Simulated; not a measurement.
## CH$_{9}$AlAsN: single-point calculation

System: CH$_{9}$AlAsN.
Method: RKS PBE0-D4/def2-TZVPP.

The geometry is the reactant side of a reaction. The reaction was set up to form Al1–As6 and H2–H5 and to break Al1–H2 and H5–As6 (atoms counted from 1 in the order of the input); sticks are drawn by distance alone. The geometry comes from this level: PBE0-D4/def2-TZVP.

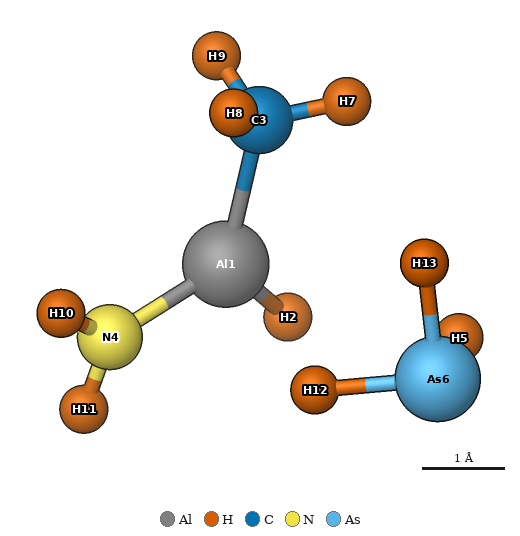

The structure (ball-and-stick view, seen at a tilt; atoms are numbered from 1 in the order of the input). Sticks mark near contacts. Bond lengths as drawn: Al–C 1.95 Å, Al–H 1.59 Å, Al–N 1.78 Å, As–H 1.52 to 1.53 Å, C–H 1.09 to 1.10 Å and H–N 1.01 Å.

Results in brief:

- outcome: converged
- total energy: −70100.5328 eV
- mean-field energy: −70100.3170 eV
- dispersion energy: −0.2158 eV
- SCF solution under orbital rotations: stable
- HOMO: −7.16 eV
- LUMO: 0.03 eV
- hardware: 8 threads of AMD EPYC, 23 GiB of memory available, shared host
- wall time: 2 s (CPU time 13 s)
- peak memory: 0.86 GiB

The input:
```yaml
crystal:
  periodic: [false, false, false]
  atoms:
    - {symbol: Al, position_ang: [-0.654156, 0.692612, 0.363948]}
    - {symbol: H, position_ang: [-2.006958, 0.921593, -0.436926]}
    - {symbol: C, position_ang: [1.093919, 1.328642, -0.226160]}
    - {symbol: N, position_ang: [-0.819435, -0.031613, 1.976294]}
    - {symbol: H, position_ang: [-0.834680, -1.015746, -2.170227]}
    - {symbol: As, position_ang: [-0.164928, -2.275018, -1.638693]}
    - {symbol: H, position_ang: [1.194631, 1.292476, -1.314201]}
    - {symbol: H, position_ang: [1.911670, 0.745259, 0.206314]}
    - {symbol: H, position_ang: [1.246243, 2.371020, 0.074642]}
    - {symbol: H, position_ang: [-0.061753, -0.217048, 2.613315]}
    - {symbol: H, position_ang: [-1.692838, -0.325606, 2.382491]}
    - {symbol: H, position_ang: [-0.418982, -1.868188, -0.187568]}
    - {symbol: H, position_ang: [1.207265, -1.618482, -1.643232]}
basis:
  gaussian: {orbitals: def2-TZVPP}
hamiltonian: {xc: pbe0, dispersion: d4}
output: {orbitals: {seedname: orbitals}}
```

Launched with:
```bash
dft run in.yaml --threads 8 --pin off --events-out ev --progress --plain --max-ram 19148MiB
```

What the program printed:
```
Functional definition: PBE0
  name "PBE0"
  cite "Adamo & Barone, J. Chem. Phys. 110, 6158 (1999) doi:10.1063/1.478522"
  cite "Perdew, Burke & Ernzerhof, Phys. Rev. Lett. 77, 3865 (1996) doi:10.1103/PhysRevLett.77.3865"
  parent pbe
  parameter a = 0.25
  parameter kappa = 0.804
  parameter beta = 0.06672455060314922
  exchange = (1 - a)*pbe_x(kappa = kappa, mu = beta*pi^2/3) + a*exact_x
  correlation = pbe_c(beta = beta)
1589 factors; their error is unknown
mean field evaluation 1: about -70087.4064 eV, gradient 7.9e1 eV
mean field evaluation 2: about -70068.8972 eV, gradient 1.1e2 eV
mean field evaluation 4: about -70099.9043 eV, gradient 8.3e0 eV
mean field evaluation 8: about -70100.0592 eV, gradient 1.1e-1 eV
mean field evaluation 16: about -70100.3169 eV, gradient 1.9e-4 eV
mean field -70100.31693061 eV, -2576.1391314986 hartree, gradient 5.6e-5 eV, S^2 0.000000; 0 other end points of the search recorded, 0 dependent functions left out
reference -70100.31696779 eV, -2576.1391328647 hartree; 34, 34 occupied and 244, 244 virtual orbitals, 1589 factors
Total energy: -70100.53281324 eV, -2576.1470650387 hartree
```

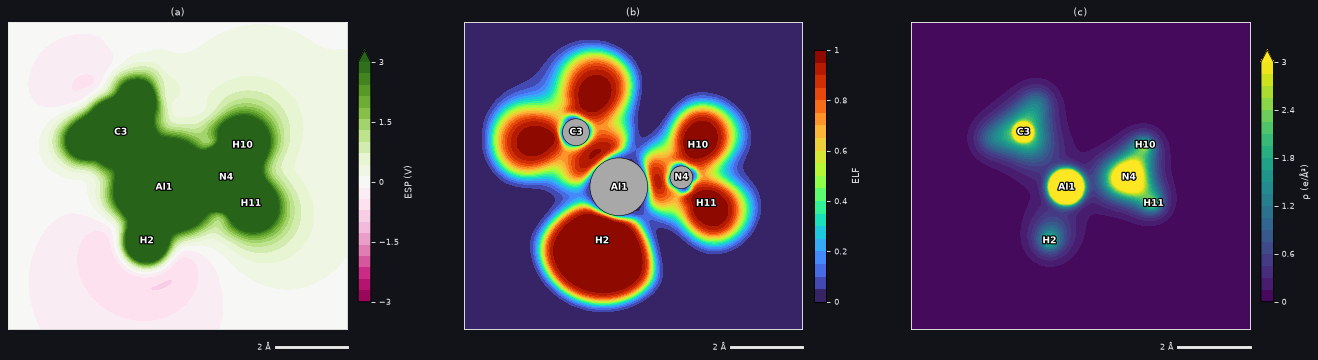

(a) electrostatic potential; (b) ELF; (c) electron density on the plane of atoms Al1, N4 and H11. Grey discs, where drawn, cover atomic cores. The section cuts through Al, H, C and N sites. Al–H (1.59 Å): ρ at the midpoint is about 0.55 e/Å³; the ELF climbs to about 1 towards the hydrogen.

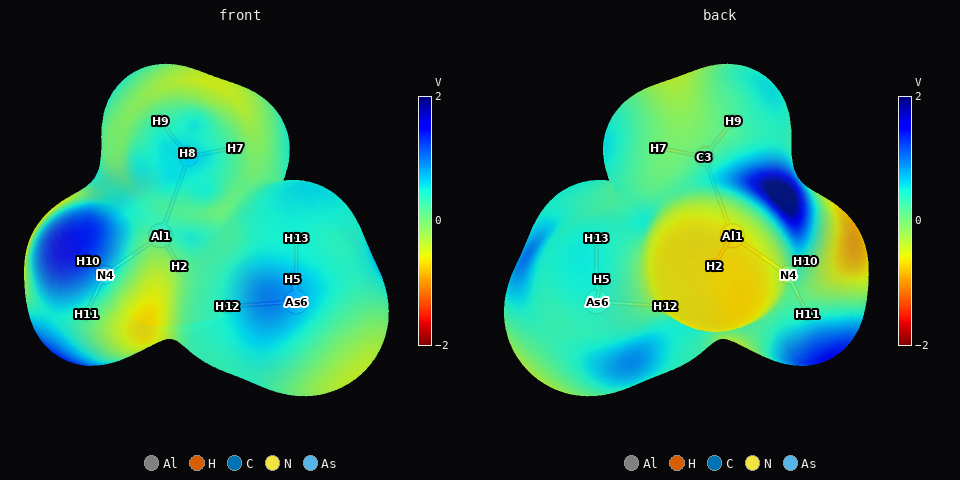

The molecular electrostatic potential painted on the density surface at 0.002 e/bohr³, seen face on and from behind; the colour scale runs from red (negative) to blue (positive).

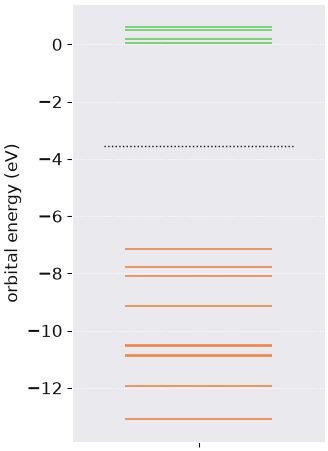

Orbital energies near the frontier; the dotted line parts filled from empty levels, and levels within 0.02 eV of each other stand side by side. Highest filled −7.16 eV, lowest empty 0.03 eV, 7.19 eV apart.
